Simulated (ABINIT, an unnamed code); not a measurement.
**Quasiparticle gap of HCl (Imm2) in ABINIT**

How does a plane-wave GW calculation on HCl (Imm2) run from the first input to the gap?

Main program and level: ABINIT 10.8.3; LDA and many-body steps on it, plane waves.

### Step 1. Set-up

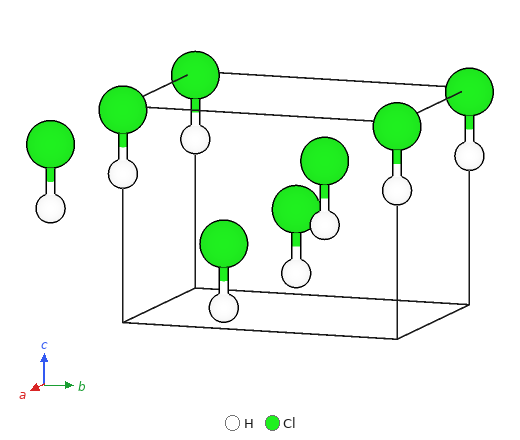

The cell as given, slightly off an axis (hydrogen white, chlorine green). 2×1×1 cells are drawn. This picture shows the conventional cell, with its axes. Some periodic images of atoms are drawn too.

The cell and positions are those that the Materials Project relaxed with its own functionals (PBE, PBE+U or r2SCAN), kept fixed.

### Step 2. Ground state

This step: ABINIT 10.8.3; DFT, LDA, plane waves, norm-conserving pseudopotentials.

The ground-state density comes first.

File run.abi:

```
acell 3*1.0 Angstrom
rprim 
  -2.125369000000 2.874181000000 2.171904000000
  2.125369000000 -2.874181000000 2.171904000000
  2.125369000000 2.874181000000 -2.171904000000
ntypat 2
znucl 1 17
natom 2
typat 1 2
xred 
  0.686524000000 0.686524000000 0.000000000000
  0.981476000000 0.981476000000 0.000000000000
pp_dirpath "pseudos"
pseudos "H.upf, Cl.upf"
ecut 31
ngkpt 6 6 6
nshiftk 1
shiftk 0 0 0
kptopt 1
chksymbreak 0
nband 9
occopt 1
tolvrs 1e-10
nstep 60
prtwf 0
optforces 0
optstress 0
indata_prefix "in"
outdata_prefix "out"
tmpdata_prefix "tmp"
```

On the command line:

```bash
OMP_NUM_THREADS=1 mpirun -n 4 abinit run.abi > log
```

Numbers of over 12 decimals in the logs are rounded to 6 here.

The program printed:

```text
.Version 10.8.3 of ABINIT. v10.8.2 released Aug 2026.

 Symmetries : space group Im m 2 (# 44); Bravais oI (body-center ortho.)
================================================================================
 Values of the parameters that define the memory need of the present run
     intxc =       0    ionmov =       0      iscf =       7    lmnmax =       6
     lnmax =       6     mgfft =      40  mpssoang =       3    mqgrid =    3001
     natom =       2  nloc_mem =       1    nspden =       1   nspinor =       1
    nsppol =       1      nsym =       4    n1xccc =    2501    ntypat =       2
    occopt =       1   xclevel =       1
-    mband =           9        mffmem =           1         mkmem =          12
       mpw =        2974          nfft =       64000          nkpt =          46
================================================================================
  Rough estimation (10% accuracy) of disk space for files :
================================================================================

--------------------------------------------------------------------------------
------------- Echo of variables that govern the present computation ------------
--------------------------------------------------------------------------------
 -outvars: echo values of preprocessed input variables --------
            acell      1.8897261259E+00  1.8897261259E+00  1.8897261259E+00 Bohr

      chksymbreak           0
             ecut      3.10000000E+01 Hartree
-          fftalg         312

              ixc       -1012
              kpt      0.00000000E+00  0.00000000E+00  0.00000000E+00
                       1.66666667E-01  0.00000000E+00  0.00000000E+00
                       3.33333333E-01  0.00000000E+00  0.00000000E+00
                       5.00000000E-01  0.00000000E+00  0.00000000E+00
                       0.00000000E+00  1.66666667E-01  0.00000000E+00
                       1.66666667E-01  1.66666667E-01  0.00000000E+00
                       3.33333333E-01  1.66666667E-01  0.00000000E+00
                       5.00000000E-01  1.66666667E-01  0.00000000E+00
                      -3.33333333E-01  1.66666667E-01  0.00000000E+00
   [... 35 further rows ...]
                      -3.33333333E-01 -3.33333333E-01  3.33333333E-01
                       5.00000000E-01  5.00000000E-01  5.00000000E-01
         kptrlatt        6    0    0      0    6    0      0    0    6
          kptrlen      4.74253480E+01
P           mkmem          12
            natom           2
            nband           9
            ngfft          40      40      40
             nkpt          46
            nstep          60
             nsym           4
           ntypat           2
              occ      2.000000  2.000000  2.000000  2.000000  0.000000  0.000000
[...]
optforces           0
        optstress           0
            prtwf           0
            rprim     -2.1253690000E+00  2.8741810000E+00  2.1719040000E+00
[...]
spgroup          44

           tolvrs      1.00000000E-10

             xred      6.8652400000E-01  6.8652400000E-01  4.2882701720E-18
[...]
znucl        1.00000   17.00000

================================================================================

 chkinp: Checking input parameters for consistency.

================================================================================
== DATASET  1 ==================================================================
-   mpi_nproc: 4, omp_nthreads: 1 (-1 if OMP is not activated)

--- !DatasetInfo
iteration_state: {dtset: 1, }
dimensions: {natom: 2, nkpt: 46, mband: 9, nsppol: 1, nspinor: 1, nspden: 1, mpw: 2974, }
cutoff_energies: {ecut:  31.0, pawecutdg:  -1.0, }
electrons: {nelect:   8.00000000E+00, charge:   0.00000000E+00, occopt:   1.00000000E+00, tsmear:   1.00000000E-02, }

 Real(R)+Recip(G) space primitive vectors, cartesian coordinates (Bohr,Bohr^-1):
 R(1)= -4.0163653  5.4314149  4.1043037  G(1)=  0.0000000  0.0920570  0.1218233
 R(2)=  4.0163653 -5.4314149  4.1043037  G(2)=  0.1244907  0.0000000  0.1218233
 R(3)=  4.0163653  5.4314149 -4.1043037  G(3)=  0.1244907  0.0920570  0.0000000
 Unit cell volume ucvol=  3.5813410E+02 bohr^3
 Angles (23,13,12)=  1.18921441E+02  9.31896065E+01  1.17435492E+02 degrees

 getcut: wavevector=  0.0000  0.0000  0.0000  ngfft=  40  40  40
         ecut(hartree)=     31.000   => boxcut(ratio)=   2.01947

--- Pseudopotential description ------------------------------------------------
- H Generated using ONCVPSP code by D. R. Hamann
-  1.00000   1.00000  180309                  znucl, zion, pspdat
12 -1012 1 -1 1180                            pspcod,pspxc,lmax,lloc,mmax
     nproj     2     1     0
  pspatm : epsatm=    0.35439867
         --- l  ekb(1:nproj) -->
[...]
1   -0.275071
 pspatm: atomic psp has been read  and splines computed

- Cl Generated using ONCVPSP code by D. R. Hamann
- 17.00000   7.00000  180309                  znucl, zion, pspdat
12 -1012 2 -1 1016                            pspcod,pspxc,lmax,lloc,mmax
     nproj     2     2     2
  pspatm : epsatm=    8.88507506
         --- l  ekb(1:nproj) -->
[...]
2   -2.920207   -0.831515
 pspatm: atomic psp has been read  and splines computed

   7.39157898E+01                                ecore*ucvol(ha*bohr**3)
--------------------------------------------------------------------------------

_setup2: Arith. and geom. avg. npw (full set) are    2953.449    2953.434

================================================================================

--- !BeginCycle
iteration_state: {dtset: 1, }
solver: {iscf: 7, nstep: 60, nline: 4, wfoptalg: 0, }
tolerances: {tolvrs: 1.00E-10, }

     iter   Etot(hartree)      deltaE(h)  residm     vres2
 ETOT  1  -16.986997186249    -1.699E+01 3.231E-02 2.948E+01
 ETOT  2  -16.997900027410    -1.090E-02 3.547E-03 1.165E+00
 ETOT  3  -16.998214972832    -3.149E-04 7.386E-04 2.151E-01
 ETOT  4  -16.998238548964    -2.358E-05 7.122E-05 4.569E-03
 ETOT  5  -16.998238689967    -1.410E-07 5.028E-05 3.124E-04
 ETOT  6  -16.998238702043    -1.208E-08 1.126E-05 2.966E-05
 ETOT  7  -16.998238704138    -2.095E-09 7.740E-06 2.600E-06
 ETOT  8  -16.998238704323    -1.849E-10 2.360E-06 4.415E-08
 ETOT  9  -16.998238704325    -2.004E-12 1.276E-06 5.426E-10
 ETOT 10  -16.998238704325    -4.619E-14 6.435E-07 3.448E-11

 At SCF step   10       vres2   =  3.45E-11 < tolvrs=  1.00E-10 =>converged.

--- !ResultsGS
iteration_state: {dtset: 1, }
comment   : Summary of ground state results
lattice_vectors:
- [ -4.0163653,   5.4314149,   4.1043037, ]
- [  4.0163653,  -5.4314149,   4.1043037, ]
- [  4.0163653,   5.4314149,  -4.1043037, ]
lattice_lengths: [   7.90422,    7.90422,    7.90422, ]
lattice_angles: [118.921,  93.190, 117.435, ] # degrees, (23, 13, 12)
lattice_volume:   3.5813410E+02
convergence: {deltae: -4.619E-14, res2:  3.448E-11, residm:  6.435E-07, diffor:  0.000E+00, }
etotal    :  -1.69982387E+01
entropy   :   0.00000000E+00
fermie    :  -1.51276788E-01
cartesian_stress_tensor: null
pressure_GPa: null
xred      :
- [  6.8652E-01,   6.8652E-01,   4.2883E-18,  H]
- [  9.8148E-01,   9.8148E-01,   3.5982E-17, Cl]
cartesian_forces: null
force_length_stats: {min: null, max: null, mean: null, }

 Integrated electronic density in atomic spheres:
 ------------------------------------------------
 Atom  Sphere_radius  Integrated_density
    1        2.00000          2.01480631
    2        2.00000          5.11190617
================================================================================

 ----iterations are completed or convergence reached----

 Mean square residual over all n,k,spin=   35.486E-10; max=  64.352E-08
 reduced coordinates (array xred) for    2 atoms
       0.686524000000      0.686524000000      0.000000000000
       0.981476000000      0.981476000000      0.000000000000
 rms dE/dt=  0.0000E+00; max dE/dt=  0.0000E+00; dE/dt below (all hartree)
    1       0.000000000000      0.000000000000      0.000000000000
    2       0.000000000000      0.000000000000      0.000000000000

 cartesian coordinates (angstrom) at end:
    1      0.000000    -0.000000     2.982128
    2      0.000000     0.000000     4.263343
 length scales=  1.889726125908  1.889726125908  1.889726125908 bohr
              =  1.000000000000  1.000000000000  1.000000000000 angstroms
 prteigrs : about to open file out_EIG
 Fermi (or HOMO) energy (hartree) =  -0.15128   Average Vxc (hartree)=  -0.24360
 Eigenvalues (hartree) for nkpt=  46  k points:
 kpt#   1, nband=  9, wtk=  0.00463, kpt=  0.0000  0.0000  0.0000 (reduced coord)
  -0.65387   -0.28836   -0.15162   -0.15128    0.02526    0.16353    0.27094    0.30389
   0.33355
 prteigrs : prtvol=0 or 1, do not print more k-points.

--- !EnergyTerms
iteration_state     : {dtset: 1, }
comment             : Components of total free energy in Hartree
kinetic             :  6.04502886724508E+00
hartree             :  4.30758697992911E+00
xc                  : -4.74710327230213E+00
Ewald energy        : -9.88677228700087E+00
psp_core            :  2.06391376312545E-01
local_psp           : -1.51051018146092E+01
non_local_psp       :  2.18173144610020E+00
total_energy        : -1.69982387043252E+01
total_energy_eV     : -4.62545638884778E+02
band_energy         : -2.57755276071802E+00

== END DATASET(S) ==============================================================
================================================================================

 -outvars: echo values of variables after computation  --------
           etotal     -1.6998238704E+01
            nband           9
             nkpt          46
          spgroup          44
 [... the other variables as echoed above ...]

 Calculation completed.
```

Run time: 9.4 s. Hardware: 4 MPI ranks of Intel Xeon Platinum 8488C (Sapphire Rapids), shared host; peak memory 0.33 GiB.

This step gave:

```
total energy               : -462.5456 eV
gap                        : 4.804 eV
k of the valence top       : 0, 0, 0
k of the conduction bottom : 0, 0, 0
least direct gap           : 4.804 eV
```

The gap is direct, at Γ.

(Continued in part 2 of 3.)

[Paths, hosts, dates, memory and timing lines, banners, echoed tables and standing remarks are left out of the program output.]

[Logs are printed without paths, hosts, clocks, repeated set-up lines and the standing remarks that a program may print on its own settings, such as how far it seeks lower states.]

[Runs of the session that timed out or met a known fault of the program may be left out.]

[Hosts, paths, dates, database ids (printed as entryN), source tags and the programs' standing remarks are cut or masked in the printed files.]

[G0W0 gaps are taken among the corrected bands and points alone; a level outside them can change the order at an edge.]

[Where the unnamed code stands beside ABINIT at settings called matched, ABINIT's density can come from a denser mesh and the files from another edition; pairs whose starting gaps differed by over 0.03 eV were left out, so agreement reads better than it is.]
